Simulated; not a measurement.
# P_O in SnO2 (P4_2/mnm), charge −1

How does the lattice of SnO2 (P4_2/mnm) respond to P_O at charge −1, and which states lie at the filling edge? The model is a cell of 72 host atoms with 1 O taken out and 1 P put in.

Calculated with an electronic-structure code; plane-wave PAW DFT, r2SCAN; relaxation and single points of a defect supercell at fixed charge in a uniform background.

**1. Starting point**

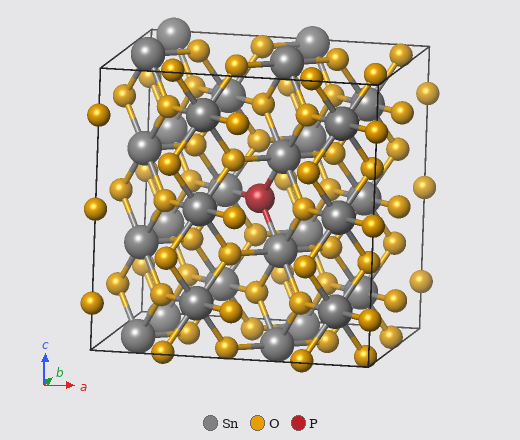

The starting structure, seen slightly off an axis (tin grey, oxygen orange, phosphorus red). Bonds to atoms that aren't drawn are left out. Some periodic images of atoms are drawn too.

The cell holds 72 atoms: 24 Sn, 47 O and 1 P. Cell: a = 9.516 Å, b = 9.516 Å, c = 9.602 Å, α = 90.0°, β = 90.0°, γ = 90.0°. It derives from SnO2 (space group P4_2/mnm). Nearest the centre at fractional (0.403, 0.597, 0.500): P28 at 0.00 Å, Sn25 at 2.06 Å, Sn62 at 2.07 Å, Sn68 at 2.07 Å, O45 at 2.61 Å, O65 at 2.92 Å, O71 at 2.92 Å, O30 at 2.92 Å. The cell carries charge −1.

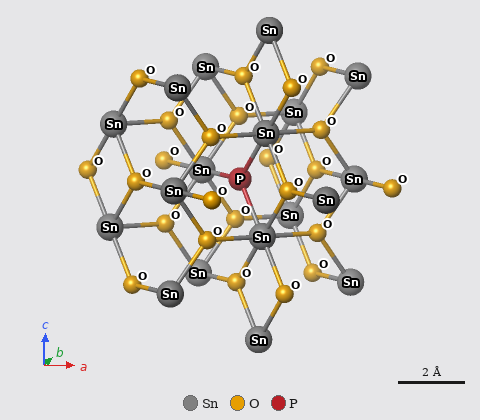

The atoms within 5 Å of the centre.

As a file:

```xyz
72
Lattice="9.5155 0.0000 0.0000 0.0000 9.5155 0.0000 0.0000 0.0000 9.6020" Properties=species:S:1:pos:R:3 pbc="T T T"
Sn    2.3789    2.3789    1.6003
Sn    0.0000    0.0000    0.0000
O     0.9233    3.8345    1.6003
O     3.8345    0.9233    1.6003
O     1.4556    1.4556    0.0000
O     3.3022    3.3022    0.0000
Sn    2.3789    2.3789    4.8010
Sn    0.0000    0.0000    3.2007
O     0.9233    3.8345    4.8010
O     3.8345    0.9233    4.8010
O     1.4556    1.4556    3.2007
O     3.3022    3.3022    3.2007
Sn    2.3789    2.3789    8.0017
Sn    0.0000    0.0000    6.4014
O     0.9233    3.8345    8.0017
O     3.8345    0.9233    8.0017
O     1.4556    1.4556    6.4014
O     3.3022    3.3022    6.4014
Sn    2.3789    7.1366    1.6003
Sn    0.0000    4.7578    0.0000
O     0.9233    8.5922    1.6003
O     3.8345    5.6810    1.6003
O     1.4556    6.2134    0.0000
O     3.3022    8.0599    0.0000
Sn    2.3789    7.1366    4.8010
Sn    0.0000    4.7578    3.2007
O     0.9233    8.5922    4.8010
P     3.8345    5.6810    4.8010
O     1.4556    6.2134    3.2007
O     3.3022    8.0599    3.2007
Sn    2.3789    7.1366    8.0017
Sn    0.0000    4.7578    6.4014
O     0.9233    8.5922    8.0017
O     3.8345    5.6810    8.0017
O     1.4556    6.2134    6.4014
O     3.3022    8.0599    6.4014
Sn    7.1366    2.3789    1.6003
Sn    4.7578    0.0000    0.0000
O     5.6810    3.8345    1.6003
O     8.5922    0.9233    1.6003
O     6.2134    1.4556    0.0000
O     8.0599    3.3022    0.0000
Sn    7.1366    2.3789    4.8010
Sn    4.7578    0.0000    3.2007
O     5.6810    3.8345    4.8010
O     8.5922    0.9233    4.8010
O     6.2134    1.4556    3.2007
O     8.0599    3.3022    3.2007
Sn    7.1366    2.3789    8.0017
Sn    4.7578    0.0000    6.4014
O     5.6810    3.8345    8.0017
O     8.5922    0.9233    8.0017
O     6.2134    1.4556    6.4014
O     8.0599    3.3022    6.4014
Sn    7.1366    7.1366    1.6003
Sn    4.7578    4.7578    0.0000
O     5.6810    8.5922    1.6003
O     8.5922    5.6810    1.6003
O     6.2134    6.2134    0.0000
O     8.0599    8.0599    0.0000
Sn    7.1366    7.1366    4.8010
Sn    4.7578    4.7578    3.2007
O     5.6810    8.5922    4.8010
O     8.5922    5.6810    4.8010
O     6.2134    6.2134    3.2007
O     8.0599    8.0599    3.2007
Sn    7.1366    7.1366    8.0017
Sn    4.7578    4.7578    6.4014
O     5.6810    8.5922    8.0017
O     8.5922    5.6810    8.0017
O     6.2134    6.2134    6.4014
O     8.0599    8.0599    6.4014
```

Known beforehand: the electronic dielectric constant, (4.60, 4.60, 4.91), and the static one, (13.48, 13.48, 10.42), from a response run on this crystal (DFPT, PBEsol) at that run's own cell.

The cell's shortest repeat is 9.5 Å.

**2. Relaxing the atoms, r2SCAN**

Random displacements of about 0.05 Å break the site symmetry at the start, so that the relaxation can reach a distorted minimum if there is one. Forces are taken at one point at (¼, ¼, ¼). The cell holds 1 electron more than the neutral one, with a uniform background that keeps it neutral on the whole.

Input file qm1.relax/input.yaml:

```yaml
crystal:
  lattice:
    - [4.75775154, 0.0, 0.0]
    - [0.0, 4.75775154, 0.0]
    - [0.0, 0.0, 3.20068146]
  atoms:
    - { symbol: Sn, position: [0.5, 0.5, 0.5] }
    - { symbol: Sn, position: [0.0, 0.0, 0.0] }
    - { symbol: O, position: [0.19405723, 0.80594277, 0.5] }
    - { symbol: O, position: [0.80594277, 0.19405723, 0.5] }
    - { symbol: O, position: [0.30594277, 0.30594277, 0.0] }
    - { symbol: O, position: [0.69405723, 0.69405723, 0.0] }
  supercell: [2, 2, 3]
  defects: [{ substitution: { at: 27, symbol: P } }]
total_charge: -1
basis:
  ecutwfc: 500
  xc_grid: 2
hamiltonian:
  xc: r2scan
  pseudopotentials: { kind: paw, paw: { folder: soft_1 } }
kpoints:
  mp_grid: { grid: [1, 1, 1], shift: [0.25, 0.25, 0.25] }
scf:
  occupations: { method: fixed }
  max_iter: 60
output:
  forces: true
  charged_corrections: { epsilon: [4.6, 4.6, 4.91], static_epsilon: [13.48, 13.48, 10.42] }
relax:
  f_tol: 0.02
  max_steps: 80
  random_displacement: { amplitude: 0.05, seed: 4368 }
checkpoint:
  write: "../qm1.relax.run"
  compress: false
  write_wavefunctions: true
  write_every: 100000
```

The run is started by

```
dft run input.yaml --threads 4 --pin off --max-ram 15073MiB --backend cpu --events-out ev --progress --plain --runs-dir out
```

Numbers of over 12 decimals in the logs are rounded to 6 here.

Output:

```text
[... repeated set-up lines and file paths are left out, and long positions are rounded to six places ...]
Engine: dft, x86_64-unknown-linux-gnu
Pseudopotentials: kind: paw
Pseudopotential: Sn, paw, valence charge 14, recommended cutoff 500 eV (meta_gga), soft_1/Sn.paw
Pseudopotential: O, paw, valence charge 6, recommended cutoff 500 eV (meta_gga), soft_1/O.paw
Pseudopotential: P, paw, valence charge 5, recommended cutoff 500 eV (meta_gga), soft_1/P.paw
Functional definition: r2SCAN
  parameter k0 = 0.174
  parameter k1 = 0.065
  parameter a1 = 4.9479
  exchange = r2scan_x(k0 = k0, k1 = k1, a1 = a1)
  correlation = r2scan_c
Crystal: 72 atoms, lattice volume = 869.415 Å³
Basis set: ecut = 500 eV, 22119 PW (Γ), exchange–correlation on 144×144×144 points (8 copies of the dense FFT grid, shifted against one another)
Bands: 384, of which v1, the nominal top of the filled ones, is band 312 counted from 1 (311 counted from 0)
Symmetry: 1 space group operations
k-points: 1
Non-local potential: Sn, projectors of the file, l = 0: 2, l = 1: 2, l = 2: 2, l = 3: 1
Non-local potential: O, projectors of the file, l = 0: 2, l = 1: 2, l = 2: 1
Non-local potential: P, projectors of the file, l = 0: 2, l = 1: 2, l = 2: 1
PAW form: soft (Blöchl's): semilocal exchange-correlation on the pseudo side does not see the compensation charge
PAW frozen core: Sn, regenerated for the run's functional (the file was generated under x = pbe(κ = 0.804, μ = 0.219515), c = pbe(β = 0.066725))
PAW frozen core: O, regenerated for the run's functional (the file was generated under x = pbe(κ = 0.804, μ = 0.219515), c = pbe(β = 0.066725))
PAW frozen core: P, regenerated for the run's functional (the file was generated under x = pbe(κ = 0.804, μ = 0.219515), c = pbe(β = 0.066725))
PAW one-centre angular grid: Sn, 590 points (default); XC on 160 Gauss nodes
PAW one-centre angular grid: O, 302 points (default); XC on 160 Gauss nodes
PAW one-centre angular grid: P, 302 points (default); XC on 160 Gauss nodes
Initial density: superposition of atomic densities (chi_scale 0.1, normalization cell, long waves kept (reshape's long-wave potential 0.45 eV rms))
Initial wavefunctions: pseudopotential atomic-orbital guess
Functional: x = r2scan, c = r2scan; τ floored in thin density (d = 2e-4 eV/Å³)
SCF iter   1: F=—  HF=-172407.431804 eV  |F-HF|=—  |Δ(HF+E_count)|=         —  Δρ=8.08e-2  dr2=5.89e1  dr2_τ=5.95e0  ethr=3.10e-3  ⟨swp⟩=6.0  Hψ=1470  notcnv=0  defer=67
preconditioner: auto → Resta (q_TF=auto, 2.582 Å⁻¹)  ε∞=3.3  [insulator: Δε(μ)=3.012 eV  Ē_g=20.932 eV  n_scr=250 (ndim 8)  ℏωp=31.5 eV  f_vac=0.000  ε∞_Penn≈3.3]
SCF iter   2: F=—  HF=-172400.489491 eV  |F-HF|=—  |Δ(HF+E_count)|=    6.94e0  Δρ=4.05e-2  dr2=1.10e1  dr2_τ=6.80e-1  ethr=3.10e-3  ⟨swp⟩=2.0  Hψ=732  notcnv=0  defer=70
SCF iter   3: F=—  HF=-172401.309462 eV  |F-HF|=—  |Δ(HF+E_count)|=   8.20e-1  Δρ=1.23e-2  dr2=1.18e0  dr2_τ=1.11e-1  ethr=1.76e-3  ⟨swp⟩=2.0  Hψ=623  notcnv=0  defer=68
SCF iter   4: F=—  HF=-172401.348166 eV  |F-HF|=—  |Δ(HF+E_count)|=   3.87e-2  Δρ=4.20e-3  dr2=7.67e-2  dr2_τ=1.09e-2  ethr=1.89e-4  ⟨swp⟩=3.0  Hψ=730  notcnv=0  defer=70
SCF iter   5: F=—  HF=-172401.378142 eV  |F-HF|=—  |Δ(HF+E_count)|=   3.00e-2  Δρ=8.48e-4  dr2=5.91e-3  dr2_τ=5.50e-4  ethr=1.23e-5  ⟨swp⟩=3.0  Hψ=465  notcnv=0  defer=70
SCF iter   6: F=—  HF=-172401.379572 eV  |F-HF|=—  |Δ(HF+E_count)|=   1.43e-3  Δρ=5.70e-4  dr2=2.19e-3  dr2_τ=2.48e-4  ethr=9.47e-7  ⟨swp⟩=3.0  Hψ=617  notcnv=0  defer=70
SCF iter   7: F=—  HF=-172401.379354 eV  |F-HF|=—  |Δ(HF+E_count)|=   2.18e-4  Δρ=2.06e-4  dr2=3.03e-4  dr2_τ=1.20e-5  ethr=3.51e-7  ⟨swp⟩=2.0  Hψ=466  notcnv=0  defer=70
SCF iter   8: F=—  HF=-172401.379340 eV  |F-HF|=—  |Δ(HF+E_count)|=   1.33e-5  Δρ=5.75e-5  dr2=2.95e-5  dr2_τ=1.73e-6  ethr=4.86e-8  ⟨swp⟩=2.0  Hψ=507  notcnv=0  defer=70
SCF iter   9: F=-172401.379336 eV  HF=-172401.379337 eV  |F-HF|=1.23e-7  |Δ(HF+E_count)|=   3.69e-6  Δρ=1.39e-5  dr2=1.19e-6  dr2_τ=1.59e-7  ethr=1.60e-9  ⟨swp⟩=5.0  Hψ=1283  notcnv=0
SCF 1 converged in 9 iterations: F = -172401.379336 eV  dr2 = 1.19e-6
  greatest PAW one-centre occupation: 0.996 electrons in one spin orbital (limit 2), on the Sn atom at site 54 (counted from 0), in its partial waves of l = 2
relax step   1: F+E_penalty+E_count = -172401.37933644 eV  Δ(F+E_penalty+E_count) = +0.000e0 eV  max|allowed force component| = 5.280e0 eV/Å  Δτ_max = 0.0000 Å  (9 SCF iters, dr2 threshold 1.00e-5 eV, accepted)
[... the SCF cycles and remarks between the steps are left out from here to the last step ...]
relax step   2: F+E_penalty+E_count = -172404.82944171 eV  Δ(F+E_penalty+E_count) = -3.450e0 eV  max|allowed force component| = 7.813e-1 eV/Å  Δτ_max = 0.1947 Å  (7 SCF iters, dr2 threshold 1.00e-4 eV, accepted)
relax step   3: F+E_penalty+E_count = -172405.57863664 eV  Δ(F+E_penalty+E_count) = -7.492e-1 eV  max|allowed force component| = 4.854e-1 eV/Å  Δτ_max = 0.2000 Å  (6 SCF iters, dr2 threshold 3.82e-5 eV, accepted)
relax step   4: F+E_penalty+E_count = -172405.78220155 eV  Δ(F+E_penalty+E_count) = -2.036e-1 eV  max|allowed force component| = 3.702e-1 eV/Å  Δτ_max = 0.1963 Å  (6 SCF iters, dr2 threshold 1.47e-5 eV, accepted)
relax step   5: F+E_penalty+E_count = -172405.90888214 eV  Δ(F+E_penalty+E_count) = -1.267e-1 eV  max|allowed force component| = 1.701e-1 eV/Å  Δτ_max = 0.2000 Å  (6 SCF iters, dr2 threshold 5.29e-5 eV, accepted)
relax step   6: F+E_penalty+E_count = -172405.93894076 eV  Δ(F+E_penalty+E_count) = -3.006e-2 eV  max|allowed force component| = 8.030e-2 eV/Å  Δτ_max = 0.0536 Å  (7 SCF iters, dr2 threshold 6.11e-6 eV, accepted)
relax step   7: F+E_penalty+E_count = -172405.93776507 eV  Δ(F+E_penalty+E_count) = +1.176e-3 eV  max|allowed force component| = 1.228e-1 eV/Å  Δτ_max = 0.0226 Å  (6 SCF iters, dr2 threshold 1.36e-6 eV, rejected (line search))
SCF iter   1: F=—  HF=-172405.937487 eV  |F-HF|=—  |Δ(HF+E_count)|=         —  Δρ=8.48e-4  dr2=3.79e-3  dr2_τ=2.90e-2  ethr=5.84e-6  ⟨swp⟩=5.0  Hψ=751  notcnv=0  defer=70
SCF iter   2: F=—  HF=-172405.940044 eV  |F-HF|=—  |Δ(HF+E_count)|=   2.56e-3  Δρ=4.05e-4  dr2=7.56e-4  dr2_τ=5.29e-5  ethr=6.07e-7  ⟨swp⟩=2.0  Hψ=717  notcnv=0  defer=70
SCF iter   3: F=—  HF=-172405.940133 eV  |F-HF|=—  |Δ(HF+E_count)|=   8.88e-5  Δρ=1.35e-4  dr2=1.11e-4  dr2_τ=1.57e-5  ethr=1.21e-7  ⟨swp⟩=2.0  Hψ=628  notcnv=0  defer=70
SCF iter   4: F=—  HF=-172405.940177 eV  |F-HF|=—  |Δ(HF+E_count)|=   4.40e-5  Δρ=6.40e-5  dr2=2.56e-5  dr2_τ=3.29e-6  ethr=1.78e-8  ⟨swp⟩=2.0  Hψ=498  notcnv=0  defer=69
SCF iter   5: F=—  HF=-172405.941246 eV  |F-HF|=—  |Δ(HF+E_count)|=   1.07e-3  Δρ=1.59e-5  dr2=1.95e-6  dr2_τ=2.33e-7  ethr=4.10e-9  ⟨swp⟩=3.0  Hψ=499  notcnv=0  defer=69
SCF iter   6: F=—  HF=-172405.941246 eV  |F-HF|=—  |Δ(HF+E_count)|=   3.07e-7  Δρ=6.58e-6  dr2=2.83e-7  dr2_τ=3.56e-8  ethr=3.12e-10  ⟨swp⟩=3.0  Hψ=661  notcnv=0  defer=69
SCF iter   7: F=-172405.941246 eV  HF=-172405.941246 eV  |F-HF|=5.70e-9  |Δ(HF+E_count)|=   8.53e-8  Δρ=2.96e-6  dr2=5.95e-8  dr2_τ=6.37e-9  ethr=1.60e-11  ⟨swp⟩=5.0  Hψ=1268  notcnv=0
SCF 8 converged in 7 iterations: F = -172405.941246 eV  dr2 = 5.95e-8
relax step   8: F+E_penalty+E_count = -172405.94124648 eV  Δ(F+E_penalty+E_count) = -2.306e-3 eV  max|allowed force component| = 1.676e-2 eV/Å  Δτ_max = 0.0113 Å  (7 SCF iters, accepted)
NSCF: frozen V_eff on 1 k-points
the band table was solved once a step of the walk had ended and its energy, with any forces and stress, was formed, with the checks that follow a solve (1669 applications of the Hamiltonian). They found nothing against the state; [...]
iter 1 solved again at ethr=9.61e-12 eV; its pass at ethr=3.10e-3 eV (dr2=5.99e-8 eV) is discarded
SCF iter   1: F=—  HF=-172405.941246 eV  |F-HF|=—  |Δ(HF+E_count)|=         —  Δρ=2.96e-6  dr2=5.95e-8  dr2_τ=6.37e-9  ethr=9.61e-12  ⟨swp⟩=1.0  Hψ=1067  notcnv=0
SCF iter   2: F=-172405.941247 eV  HF=-172405.941246 eV  |F-HF|=5.50e-9  |Δ(HF+E_count)|=   9.05e-9  Δρ=1.37e-6  dr2=1.28e-8  dr2_τ=1.14e-9  ethr=9.54e-12  ⟨swp⟩=4.0  Hψ=1037  notcnv=0
SCF 9 converged in 2 iterations: F = -172405.941247 eV  dr2 = 1.28e-8
NSCF: frozen V_eff on 1 k-points
the band table was solved once a step of the walk had ended and its energy, with any forces and stress, was formed, with the checks that follow a solve (1205 applications of the Hamiltonian). They found nothing against the state; [...]
SCF converged after 2 iterations
Free energy (F): -172405.941247 eV
Harris-Foulkes:  -172405.941246 eV  (|F-HF|=5.50e-9)
Internal energy: -172405.941247 eV  (E = F + TS)
E sigma→0 (E₀):  -172405.941247 eV
Fermi energy:    10.536368 eV
--- Per-component energies (eV) ---
  E_band       = -1806.255846
  E_kinetic    = 12192.797098
  E_local      = -38169.613240  (includes V_loc(G=0)·N_el)
  E_nonlocal   = 5963.530066
  E_hartree    = 17494.205735
  E_xc         = -6170.523645
  E_vxc        = -6899.436349  (∫ρ·V_xc dr)
  E_paw        = -113924.904839  (= ΣΔE_a)
  E_vpaw       = -10312.524856  (= ΣTr[D̂ρ^β])
  E_aug_tail   = 0.014865  (compensation charges beyond the density's cutoff)
  E_vtau       = 430.565340  (kinetic-family band-sum trace: ∫τ·v_τ [+ j·A + Jᵃ·Aᵃ] dr)
  E_ewald      = -49807.502920
  E_core_change = 16.055634  (= ΣΔE_core)
  E_smearing   = -0.000000  (= −TS)
  E_closure    = -0.000000  (closes the sum)
  E_deformation_potential = -17.824677  (in the stress; not in F)
  Σ components = -172405.941247   (vs F -172405.941247, Δ=0.00e0)
--- Forces (eV/Å), atoms counted from 1 ---
  atom   1  Sn     0.00153555     0.00275862     0.00271510
  atom   2  Sn     0.00129376     0.00300828    -0.00018933
  [... 22 atoms left out ...]
  atom  25  Sn    -0.01195531     0.01680141    -0.00081545
  [... 2 atoms left out ...]
  atom  28  P     -0.00037424     0.00494680     0.00154531
  atom  29  O      0.00349210    -0.00259163     0.01013112
  [... 5 atoms left out ...]
  atom  35  O      0.00320364    -0.00348167    -0.01121681
  atom  36  O     -0.00554139    -0.00443466     0.00049154
  [... 8 atoms left out ...]
  atom  45  O     -0.00422597     0.00417807    -0.00066857
  [... 16 atoms left out ...]
  atom  62  Sn     0.01485107    -0.00729308    -0.01264815
  [... 2 atoms left out ...]
  atom  65  O     -0.00894386    -0.01419982    -0.00090885
  [... 2 atoms left out ...]
  atom  68  Sn     0.01323395    -0.00524050     0.01030871
  [... 2 atoms left out ...]
  atom  71  O     -0.00323268    -0.01076794     0.00546986
  [... 1 atom left out ...]
  max |Σ_I F_I| component: 1.10e-3 eV/Å
--- Charged-cell corrections in eV (Makov–Payne, q = -1.000 e, ε = [13.480, 13.480, 10.420]) ---
  F (periodic)     = -172405.941247  (uncorrected; the corrections below are reported, never added to it)
  E_corr1          = +0.171879  (monopole, q²α_M/2ε̄L, of the cell on which ε is isotropic)
  F Makov-Payne    = -172405.769367  (F + E_corr1; no measured alignment; for a localised charge, not one spread in a band: unchecked)
  no potential alignment in this run, which stands beside a crystal: run the host's input off dft write-host-input, and read the two finished runs by dft place-levels (neither reads a slab, a wire or a sheet, whose cell leaves a vacuum)
--- Band table (eV) ---
  k-point 0: bands = ["-12.6852", "-12.5991", "-12.5396", "-12.5110", [... 376 left out ...] "20.8889", "20.9306", "21.0040", "21.0737"]
--- Relaxed structure (8 steps of the walk, 7 accepted, 0 SCFs on fresh bases) ---
  F+E_penalty+E_count = -172405.94124648 eV   max|allowed force component| = 1.676e-2 eV/Å
  atoms:
    - { symbol: Sn, position: [0.250303, 0.247513, 0.165904] }
    - { symbol: Sn, position: [0.000226, -0.000640, -0.000248] }
    [... 22 atoms left out ...]
    - { symbol: Sn, position: [0.226719, 0.759137, 0.499825] }
    [... 2 atoms left out ...]
    - { symbol: P, position: [0.447180, 0.655283, 0.499740] }
    - { symbol: O, position: [0.144903, 0.656501, 0.327835] }
    [... 5 atoms left out ...]
    - { symbol: O, position: [0.144607, 0.656726, 0.671821] }
    - { symbol: O, position: [0.331011, 0.866363, 0.673770] }
    [... 8 atoms left out ...]
    - { symbol: O, position: [0.598463, 0.388086, 0.499828] }
    [... 16 atoms left out ...]
    - { symbol: Sn, position: [0.505423, 0.489646, 0.327401] }
    [... 2 atoms left out ...]
    - { symbol: O, position: [0.680114, 0.634156, 0.323773] }
    [... 2 atoms left out ...]
    - { symbol: Sn, position: [0.504760, 0.489545, 0.672124] }
    [... 2 atoms left out ...]
    - { symbol: O, position: [0.679000, 0.634918, 0.675543] }
    [... 1 atom left out ...]
```

Elapsed: 2.5 min, on 4 threads of Intel Xeon Platinum 8559C (Emerald Rapids), shared host; peak memory 2.8 GiB.

Step by step:

```tsv
step	energy less that of the first step (eV)	largest force component (eV/Å)
1	0.0000	5.2799
2	-3.4501	0.7813
3	-4.1993	0.4854
4	-4.4029	0.3702
5	-4.5295	0.1701
6	-4.5596	0.0803
7	-4.5584	0.1228
8	-4.5619	0.0168
```

Relaxation step 7 was tried and not accepted.

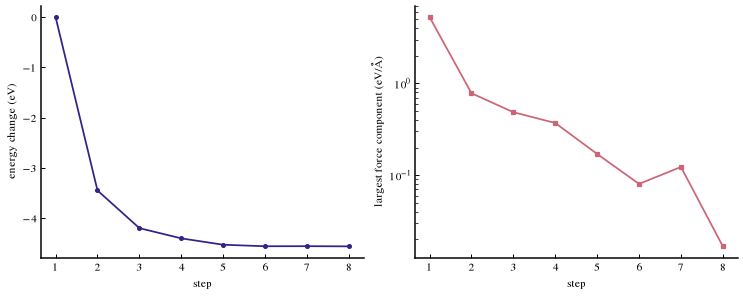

Energy and largest force along the relaxation.

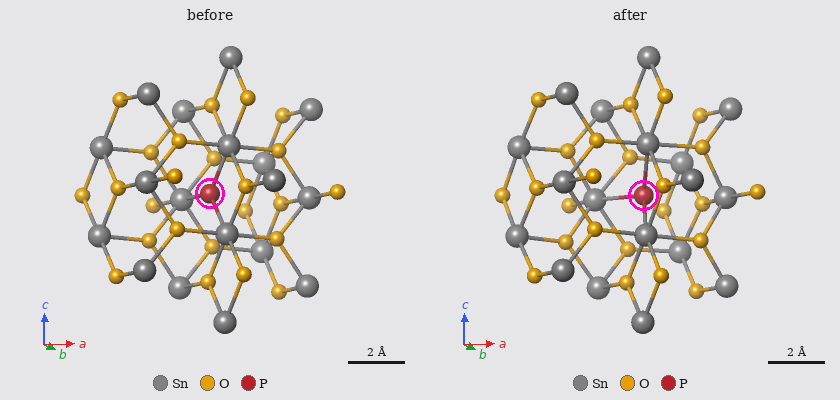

Before and after: the atoms that start within 5 Å of the centre. P28, which moves most, is ringed if it is among them.

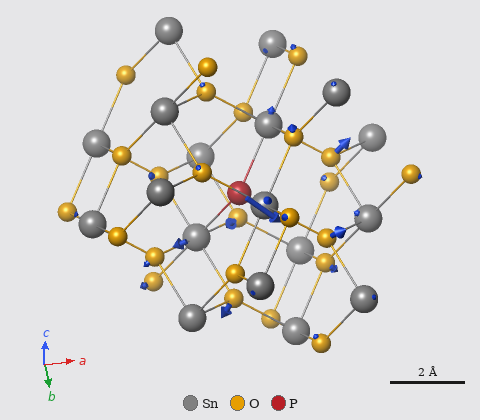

Displacements in the relaxation from the typed sites near the centre, exaggerated, the mean shift taken out; the longest in the cell stands for 0.69 Å.

The atoms that moved most (Å, from the sites as typed, ahead of the random displacement, the mean shift of all atoms taken out):

```tsv
atom	dx	dy	dz	length
P28	0.417	0.553	0.000	0.692
O65	0.254	-0.181	-0.089	0.324
O71	0.244	-0.173	0.088	0.312
O30	-0.161	0.186	-0.070	0.256
O36	-0.156	0.182	0.071	0.250
Sn25	-0.226	0.085	0.001	0.241
O45	0.010	-0.143	0.001	0.144
O63	0.080	0.112	0.000	0.137
```

The largest force component ends at 0.0168 eV/Å, within the tolerance of 0.02 eV/Å. The energy fell by 4.56 eV, counted from the randomly displaced start.

Neighbours of P28 at the end:

```tsv
atom	distance (Å)
Sn25	2.319
Sn68	2.351
Sn62	2.352
O71	2.784
O65	2.794
O36	2.837
O30	2.841
O63	2.895
O45	2.922
Sn61	2.949
```

[end of part 1 of 2]

[Logs are printed without paths, hosts, clocks, repeated set-up lines and the standing remarks that a program may print on its own settings, such as how far it seeks lower states.]

[Hosts, paths, dates, database ids (printed as entryN), source tags and the programs' standing remarks are cut or masked in the printed files.]

[A defect's name tells the site on which it was built; relaxed atoms can leave that site.]

[For some hosts the program warned that the k-mesh of the response run may be too coarse for force constants and the static dielectric constant; such warnings are not shown here.]
